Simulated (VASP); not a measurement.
# Native point defects of MoS2, part 14 of 23

Aim: formation energies of the vacancies and antisites of MoS2, in the two limits of its composition. The start is a cell from a database of measured crystal structures.

VASP 6.6.1, plane waves and PAW; the level of theory is named at each step.

So far. Step 17 (The defect cell, 53 atoms, charge 2, defect S vacancy): Levels at the Fermi energy are partly filled: the carrier is shared among close levels or spread over a band.

The database entry behind the starting cell differs from later determinations by our own check (about 0.3 % long), so it need not match the best structure at ambient conditions.

### Step 18. Relax the defect, with spin, charge 2, defect S vacancy

This step: PBE, spin-polarised, with small moments to start from; plane waves and PAW (Mo, S) (VASP 6.6.1).

This cell carries charge +2, set by NELECT and balanced by a uniform background.

Input file INCAR:

```
SYSTEM = Mo18S35
PREC = Normal
ENCUT = 300
EDIFF = 1E-05
NELM = 120
ISMEAR = 0
SIGMA = 0.05
LREAL = Auto
ALGO = Fast
GGA = PE
NELECT = 316
NBANDS = 200
ISPIN = 2
MAGMOM = 0 0 0 0 0 0 0 0 0 0.6 0 0.6 0.6 0 0 0 0 0 0 0 0 0 0 0 0 0 0 0 0 0 0 0 0 0 0 0.6 0 0 0 0 0 0 0 0 0 0 0 0 0 0 0 0 0
LASPH = .TRUE.
LMAXMIX = 4
LORBIT = 11
LWAVE = True
LCHARG = .FALSE.
NCORE = 8
IBRION = 2
NSW = 40
ISIF = 2
EDIFFG = -0.03
POTIM = 0.4
MAXMIX = 40
ISYM = 0
```

Input file POSCAR:

```
Mo18S35
1.0
    9.5509891260      0.0000000000      0.0000000000
   -4.7754945630      8.2713992145      0.0000000000
    0.0000000000      0.0000000000     13.7636035293
Mo S
18 35
Direct
    0.2221840159      0.1110880874      0.7501519986
    0.2221298907      0.4442730769      0.7500922221
    0.2221282479      0.7778443997      0.7500901230
    0.5555491663      0.1111080478      0.7500957433
    0.5555489873      0.4444274514      0.7500920929
    0.5556909555      0.7778392602      0.7500837547
    0.8889069001      0.1110781064      0.7501093740
    0.8888695998      0.4444285656      0.7500372857
    0.8889072035      0.7778169959      0.7501063313
    0.1110429429      0.2226793904      0.2477912447
    0.1120575816      0.5561291880      0.2523910204
    0.1112217856      0.8886282180      0.2478854881
    0.4451288391      0.2227344440      0.2476269658
    0.4427609955      0.5519176400      0.2489696964
    0.4426852387      0.8909940696      0.2490431279
    0.7776680181      0.2217620334      0.2524763692
    0.7776385643      0.5560207180      0.2525750143
    0.7820779799      0.8911633374      0.2490704977
    0.2228016567      0.4389585195      0.3631287695
    0.2226878409      0.7839423722      0.3631803042
    0.5495381565      0.1110284650      0.3631439101
    0.5494586988      0.4386954145      0.3630788602
    0.5558973308      0.7779643939      0.3611896536
    0.8949923410      0.1110412031      0.3631605723
    0.8890959436      0.4445615780      0.3652215906
    0.8949617539      0.7841475948      0.3632709760
    0.1110744780      0.2220879493      0.8636108662
    0.1110774589      0.5555338287      0.8635026589
    0.1110721540      0.8889736981      0.8636086124
    0.4443312598      0.2221622344      0.8635765707
    0.4444121516      0.5555438897      0.8635090470
    0.4444096481      0.8888509882      0.8635078005
    0.7778283539      0.2222146722      0.8635404026
    0.7778275275      0.5555997912      0.8635383641
    0.7778760979      0.8889314820      0.8635837656
    0.2222736893      0.1111979167      0.1388556498
    0.2190827654      0.4434534854      0.1357831524
    0.2190977573      0.7759526620      0.1358117237
    0.5579093206      0.1145707541      0.1357390932
    0.5580913452      0.4435398092      0.1356940315
    0.5560249111      0.7782318058      0.1372244021
    0.8903390178      0.1145946930      0.1357502492
    0.8891098175      0.4446770483      0.1399715860
    0.8905072650      0.7759233274      0.1359779917
    0.1110568465      0.2220714471      0.6364529134
    0.1111473050      0.5555668035      0.6364649793
    0.1110549045      0.8889726779      0.6364518373
    0.4443422908      0.2221622052      0.6364699891
    0.4444144435      0.5555471425      0.6364707110
    0.4444174688      0.8888575707      0.6364697392
    0.7777876685      0.2221346611      0.6364390219
    0.7777917922      0.5556409560      0.6364366155
    0.7778896564      0.8889392695      0.6364224893
```

Input file KPOINTS:

```
Automatic mesh
0
Gamma
2 2 1
0 0 0
```

The projector-augmented-wave data sets are Mo and S (PBE family, release 64).

Command:

```sh
mpirun -np 8 vasp_std
```

What it wrote:

```text
[... set-up lines as in an earlier step ...]
 entering main loop
       N       E                     dE             d eps       ncg     rms          rms(c)
DAV:   1     0.129026516100E+04    0.12903E+04   -0.10091E+05  3240   0.889E+02
DAV:   2    -0.280709396434E+03   -0.15710E+04   -0.14979E+04  4000   0.222E+02
DAV:   3    -0.416587049390E+03   -0.13588E+03   -0.13416E+03  3944   0.654E+01
DAV:   4    -0.422293662024E+03   -0.57066E+01   -0.56718E+01  4600   0.136E+01
DAV:   5    -0.422421041961E+03   -0.12738E+00   -0.12699E+00  4232   0.219E+00BRMIX: very serious problems
 the old and the new charge density differ
 old charge density:   318.00000 new  316.00000
    0.109E+02
RMM:   6    -0.397937211922E+03    0.24484E+02   -0.17184E+02  3424   0.185E+01    0.345E+01
RMM:   7    -0.393286121599E+03    0.46511E+01   -0.28107E+01  3214   0.981E+00    0.265E+01
RMM:   8    -0.393225848019E+03    0.60274E-01   -0.12966E+01  3235   0.605E+00    0.541E+00
RMM:   9    -0.393156539467E+03    0.69309E-01   -0.36801E+00  3507   0.323E+00    0.261E+00
[...]
RMM:  16    -0.393021376392E+03   -0.82722E-04   -0.78942E-04  3544   0.417E-02    0.558E-02
RMM:  17    -0.393021371578E+03    0.48138E-05   -0.33492E-04  3684   0.255E-02    0.309E-02
RMM:  18    -0.393021378656E+03   -0.70774E-05   -0.71755E-05  2761   0.126E-02
   1 F= -.39302138E+03 E0= -.39301157E+03  d E =-.393021E+03  mag=     0.9036
[...]
2 F= -.39302220E+03 E0= -.39301244E+03  d E =-.821854E-03  mag=     0.9090
[...]
3 F= -.39302219E+03 E0= -.39301244E+03  d E =-.816065E-03  mag=     0.9097
[...]
4 F= -.39302257E+03 E0= -.39301287E+03  d E =-.379546E-03  mag=     0.9136
[...]
5 F= -.39302267E+03 E0= -.39301299E+03  d E =-.473802E-03  mag=     0.9162
[...]
reached required accuracy - stopping structural energy minimisation
 writing wavefunctions
```

Wall time 1.9 min (8 MPI ranks of Intel Xeon 6975P-C (Granite Rapids), shared host); peak memory 1.5 GiB.

From OUTCAR (step 18):

```text
  Total      -25.1732091    -25.1723245    -22.1964879     -0.0325116      0.0206585      0.0120661
  in kB      -37.0928052    -37.0915017    -32.7065969     -0.0479059      0.0304404      0.0177795
  external PRESSURE =     -35.6303013 kB  Pullay stress =       0.0000000 kB

 POSITION                                       TOTAL-FORCE (eV/Angst)
 -----------------------------------------------------------------------------------
      1.59161      0.91886     10.32440        -0.000569      0.000166     -0.008355
     -0.00006      3.67490     10.32366         0.000123     -0.000375     -0.009048
     -1.59291      6.43381     10.32364        -0.000544      0.000345     -0.009127
      4.77556      0.91894     10.32365        -0.000540      0.000592     -0.008490
      3.18367      3.67619     10.32363         0.000247     -0.000934     -0.008567
      1.59289      6.43385     10.32333        -0.000309     -0.000177     -0.008323
      7.95934      0.91877     10.32390         0.000572      0.000217     -0.009173
      6.36728      3.67608     10.32271        -0.000362     -0.000146     -0.009199
      4.77540      6.43351     10.32389         0.000632      0.000431     -0.009437
     -0.00415      1.84359      3.40938        -0.018382      0.007344      0.010433
     -1.58635      4.59943      3.47366        -0.007880     -0.005063     -0.008123
     -3.18221      7.34812      3.41095         0.005663     -0.023893      0.005569
      3.18980      1.84264      3.40768         0.013768      0.016384      0.012046
      1.59297      4.56354      3.42566        -0.001517      0.018085     -0.000998
[...]
-----------------------------------------------------------------------------------
    total drift:                                0.001745      0.000378     -0.004448

  FREE ENERGIE OF THE ION-ELECTRON SYSTEM (eV)
  ---------------------------------------------------
  free  energy   TOTEN  =      -393.0226685218 eV

  energy  without entropy=     -393.0033124127  energy(sigma->0) =     -393.01299047

 magnetization (x)
# of ion       s       p       d       tot
------------------------------------------
    1        0.000   0.000   0.002   0.003
    2        0.000   0.000   0.004   0.005
    3        0.000   0.000   0.004   0.005
    4        0.000   0.000   0.004   0.005
    5        0.000   0.000   0.004   0.005
    6        0.000   0.000   0.004   0.005
    7        0.000   0.000   0.004   0.005
    8        0.000   0.000   0.003   0.003
    9        0.000   0.000   0.004   0.005
   10        0.005   0.018   0.118   0.141
   11        0.000   0.002   0.029   0.031
   12        0.005   0.018   0.117   0.140
   13        0.005   0.018   0.118   0.141
[...]
--------------------------------------------------
tot          0.022   0.165   0.446   0.633

[... 3 parts as in an earlier step ...]

[... 1 further part left out ...]
[key lines of the parts left out:]
E-fermi :   3.6956
```

No atom moved by 0.005 Å in the relaxation.

The run ended after 5 ionic steps, 0.001 eV below its first step, once the forces on the free atoms met EDIFFG = -0.03.

The 3 first neighbours (Mo) lie 2.41 Å from the site in the perfect crystal and 2.44 Å on average after the relaxation (+1.1 %).

Levels at the Fermi energy are partly filled: the carrier is shared among close levels or spread over a band.

### Step 19. One level near or in the gap, 53 atoms, charge 2, defect S vacancy

INCAR, as its differences from that of step 18:

```diff
@@ -16,12 +16,10 @@
 LMAXMIX = 4
-LORBIT = 11
-LWAVE = True
+LWAVE = .FALSE.
 LCHARG = .FALSE.
-NCORE = 8
-IBRION = 2
-NSW = 40
-ISIF = 2
-EDIFFG = -0.03
-POTIM = 0.4
-MAXMIX = 40
 ISYM = 0
+ISTART = 1
+LPARD = .TRUE.
+IBAND = 161
+KPUSE = 1
+LSEPB = .FALSE.
+LSEPK = .FALSE.
```

Input file POSCAR:

```
Mo18S35
1.0
    9.5509891260      0.0000000000      0.0000000000
   -4.7754945630      8.2713992145      0.0000000000
    0.0000000000      0.0000000000     13.7636035293
Mo S
18 35
Direct
    0.2221879957      0.1110887985      0.7501230904
    0.2221393315      0.4442904095      0.7500694447
    0.2221393845      0.7778381185      0.7500679093
    0.5555564169      0.1110981137      0.7500689328
    0.5555575669      0.4444462695      0.7500675428
    0.5556991670      0.7778431693      0.7500459395
    0.8888911081      0.1110783664      0.7500872377
    0.8888782898      0.4444328802      0.7500006966
    0.8888913347      0.7778021195      0.7500863074
    0.1110095366      0.2228874540      0.2477096160
    0.1119392141      0.5560639590      0.2523800370
    0.1110071991      0.8883766121      0.2478241945
    0.4453617468      0.2227722105      0.2475860393
    0.4426486471      0.5517254686      0.2488927366
    0.4426303525      0.8911028520      0.2489755136
    0.7776481488      0.2217094690      0.2524356967
    0.7776936459      0.5561129575      0.2524843850
    0.7822525696      0.8912045657      0.2490566989
    0.2227882806      0.4392186389      0.3631391403
    0.2227549057      0.7836819170      0.3632448800
    0.5498260315      0.1110218469      0.3631373881
    0.5497880314      0.4390268283      0.3631457156
    0.5559267786      0.7780345039      0.3613833906
    0.8946838988      0.1110996253      0.3632440878
    0.8891128693      0.4445875089      0.3655483467
    0.8946861639      0.7837731572      0.3633012012
    0.1110725979      0.2220930152      0.8636096300
    0.1110764596      0.5555324833      0.8634943894
    0.1110712483      0.8889654639      0.8636081362
    0.4443487140      0.2221683654      0.8635774213
    0.4444219606      0.5555546701      0.8635153402
    0.4444191683      0.8888499225      0.8635154392
    0.7778312109      0.2222205135      0.8635330206
    0.7778313752      0.5555973733      0.8635310757
    0.7778674062      0.8889256215      0.8635883884
    0.2223714454      0.1112703429      0.1391979495
    0.2189487046      0.4435357855      0.1356914136
    0.2189647014      0.7756798255      0.1357663396
    0.5581392320      0.1147536913      0.1357133364
    0.5582553998      0.4436169283      0.1356891100
    0.5560083689      0.7781362006      0.1370565225
    0.8902860854      0.1148520163      0.1357790317
    0.8889919824      0.4446110515      0.1397127701
    0.8903418732      0.7756049351      0.1358639756
    0.1110516436      0.2220877149      0.6364915527
    0.1111512388      0.5555682981      0.6364903988
    0.1110556579      0.8889669652      0.6364916330
    0.4443545688      0.2221689936      0.6365105502
    0.4444136901      0.5555364398      0.6365036836
    0.4444147086      0.8888639947      0.6365039982
    0.7777911745      0.2221397852      0.6364649110
    0.7777939648      0.5556401785      0.6364634672
    0.7779048333      0.8889469445      0.6364575967
```

KPOINTS is that of step 18.

The WAVECAR or CHGCAR of an earlier step is read.

Command:

```sh
mpirun -np 8 vasp_std
```

What it wrote:

```text
[... 5 parts as in an earlier step ...]
```

Wall time 3.8 s (8 MPI ranks); 22 s of CPU time.

Parts of OUTCAR (step 19):

```text
NELECT = 316

 ion  position               nearest neighbor table
   1  0.222  0.111  0.750-  30 2.41  27 2.41  29 2.41  47 2.41  45 2.41  48 2.41   2 3.18   3 3.18
                             9 3.18   7 3.18   5 3.18   4 3.18
   2  0.222  0.444  0.750-  28 2.41  31 2.41  27 2.41  45 2.41  49 2.41  46 2.41   1 3.18   7 3.18
                             8 3.18   5 3.18   3 3.19   6 3.19
   3  0.222  0.778  0.750-  28 2.41  32 2.41  29 2.41  47 2.41  50 2.41  46 2.41   1 3.18   9 3.18
                             8 3.18   4 3.18   2 3.19   6 3.19
   4  0.556  0.111  0.750-  32 2.41  33 2.41  30 2.41  50 2.41  48 2.41  51 2.41   6 3.18   8 3.18
                             3 3.18   7 3.18   5 3.18   1 3.18
   5  0.556  0.444  0.750-  31 2.41  34 2.41  30 2.41  49 2.41  48 2.41  52 2.41   6 3.18   8 3.18
                             2 3.18   9 3.18   4 3.18   1 3.18
   6  0.556  0.778  0.750-  35 2.41  32 2.41  31 2.41  53 2.41  50 2.41  49 2.41   9 3.18   7 3.18
                             5 3.18   4 3.18   2 3.19   3 3.19
   7  0.889  0.111  0.750-  33 2.41  35 2.41  27 2.41  45 2.41  53 2.41  51 2.41   6 3.18   2 3.18
                             9 3.18   1 3.18   4 3.18   8 3.18
   8  0.889  0.444  0.750-  28 2.41  34 2.41  33 2.41  46 2.41  51 2.41  52 2.41   5 3.18   4 3.18
                             2 3.18   3 3.18   7 3.18   9 3.18
   9  0.889  0.778  0.750-  34 2.41  35 2.41  29 2.41  47 2.41  53 2.41  52 2.41   6 3.18   3 3.18
                             7 3.18   1 3.18   5 3.18   8 3.18
  10  0.111  0.223  0.248-  36 2.37  42 2.39  37 2.39  19 2.39  24 2.39  18 3.15  14 3.15  11 3.18
                            16 3.18  13 3.19  12 3.19
  11  0.112  0.556  0.252-  43 2.41  25 2.41  19 2.42  20 2.42  38 2.42  37 2.42  10 3.18  12 3.18
                            15 3.18  14 3.18  17 3.19  16 3.19
  12  0.111  0.888  0.248-  36 2.37  44 2.39  38 2.39  26 2.39  20 2.39  18 3.15  15 3.15  11 3.18
                            17 3.18  13 3.19  10 3.19
  13  0.445  0.223  0.248-  36 2.37  39 2.39  40 2.39  21 2.39  22 2.39  15 3.15  14 3.15  16 3.18
[...]
52  0.778  0.556  0.636-   9 2.41   8 2.41   5 2.41
  53  0.778  0.889  0.636-   9 2.41   7 2.41   6 2.41

[... 5 parts as in an earlier step ...]

[... 1 further part left out ...]
```

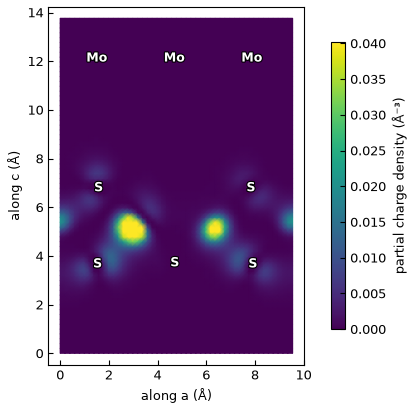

Partial charge density in the ac plane at fractional y = 0.111, through the centre, with atoms of Mo and S within 0.45 Å of it. It is the smooth field of the valence electrons, not physical close to the nuclei.

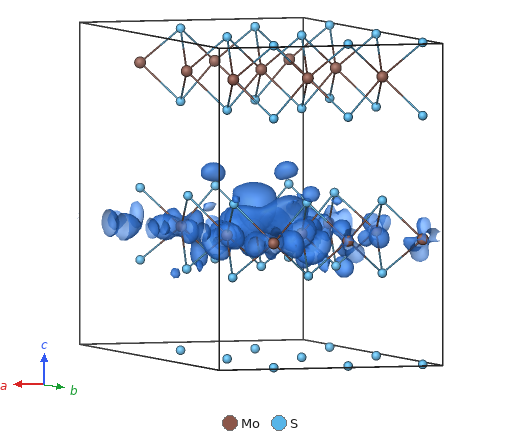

Surface of partial charge density = 0.011 Å⁻³, which holds about 70 % of the integral of its size. Bonds to atoms that aren't drawn are left out.

### Step 20. This defect's formation energies, 53 atoms, defect vacancy, element S

This step: point defect, PBE; plane waves and PAW (VASP 6.6.1).

Derived from the runs above.

Numbers from this step:

- formation energy of the neutral defect: 2.658 eV

Levels and occupations at the first k-point; a full level shows 1, which is two electrons in a run without spin and one in a spin channel. The single-particle levels (eV, zero at the valence-band top of the host):

```
        conduction bottom  valence top
 q = 0               1.34         0.00
q = +1               1.34         0.00
q = +2               1.34         0.00
```

```
        spin  occupation  energy (eV)
 q = 0                 0         0.77
 q = 0                 0         0.77
q = +1    up           0         0.66
q = +1    up           0         0.67
q = +1  down           0         0.67
q = +1  down           0         0.67
q = +2    up           0         0.47
q = +2    up           0         0.47
q = +2  down           0         0.60
q = +2  down           0         0.60
```

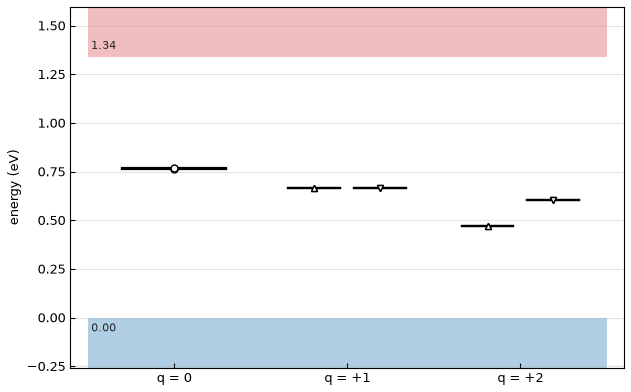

Single-particle levels. Shaded: valence and conduction bands. Filled marks are occupied levels, open marks empty ones.

E_f is E(defect cell) less E(perfect cell), corrected for the atoms exchanged with their references. For charge q, q times the Fermi level (the perfect cell's valence-band top plus E_F) and an image-charge term are added.

References, in eV an atom: Mo -10.960 (crystal Im-3m) and S -4.119 (S8 molecule). They were run at the supercell's cutoff and functional, without U, and count each element from its own phase.

By charge state:

```
charge  formation energy, Fermi level at the valence-band top (eV)  of which image charge (eV)  shift of the far core potentials (eV)  moment (μB)  largest move from the displaced start (Å)
     0                                                       2.658                       0.000                                 -0.178      no spin                                       0.12
    +1                                                       3.080                       0.123                                 -0.174         0.01                                       0.10
    +2                                                       3.948                       0.491                                 -0.164         0.92                                       0.11
```

The image-charge term is the point-charge Madelung energy over a dielectric constant of 10.59 (electrons and ions), scaled by 1 − (1 − 1/ε)/3. The potential shift aligns the single-particle levels and is not added to the energies; levels within 0.4 eV of an edge, or in cells whose shift exceeds 0.2 eV, are left out, since at this cell size they may be band states; some may be the defect's own. The shift reaches 0.18 eV here; since it is left out, levels between charges can be wrong by as much, and with them the order of the charges.

Levels between neighbouring charges run, above the valence-band top: (+1/0) at -0.42 eV and (+2/+1) at -0.87 eV. The gap of the perfect cell on its mesh is 1.34 eV; a level outside it means that one of its two charges is never the lower one for a Fermi level in the gap.

(Part 14 of 23 ends here.)

[Lines on the potential files, build, host, timing and source positions are cut from VASP's logs without a mark.]

[Logs are printed without paths, hosts, clocks, repeated set-up lines and the standing remarks that a program may print on its own settings, such as how far it seeks lower states.]

[Hosts, paths, dates, database ids (printed as entryN), source tags and the programs' standing remarks are cut or masked in the printed files.]

[Runs that stopped without an error message from VASP are left out.]

[In band tables of VASP the shares of atoms and orbitals are scaled to a sum of 1 inside the atoms' spheres.]
